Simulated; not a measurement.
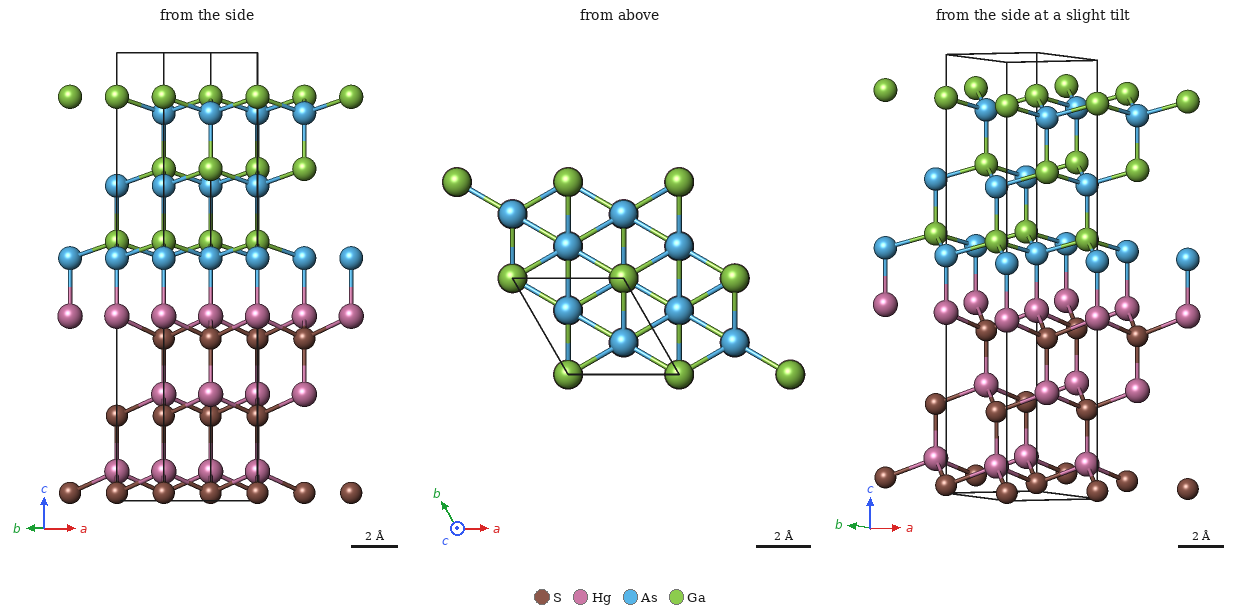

A ball-and-stick picture of a periodic stack of two materials, seen from the side, from above and from the side at a slight tilt; the box is the simulation cell in a reduced setting, and 2×2 cells are drawn in the plane (a layer on the cell's face shows at both ends).

Question: Which materials form the stack, and in what orientation?

Answer: HgS (1 1 1) (F-43m, 6 atoms) and GaAs (1 1 1) (F-43m, 6 atoms).

Question: Give the in-plane cell and the period of the stack.

Answer: The in-plane vectors are 4.16 and 4.16 Å long, those of HgS, to which GaAs is strained; the stack repeats after 19.9 Å.

The atoms and the stacking vector were relaxed with DFT PBEsol, scalar-relativistic, plane waves, PAW, the in-plane cell held. The two parents, named as they started, are listed structures, not always the stable forms, and thin layers can change their stacking on relaxation.

The PBEsol cell relaxation behind this (12 atoms in its input) needed 13 min of wall time on one thread (processor not recorded). The program was a development build.
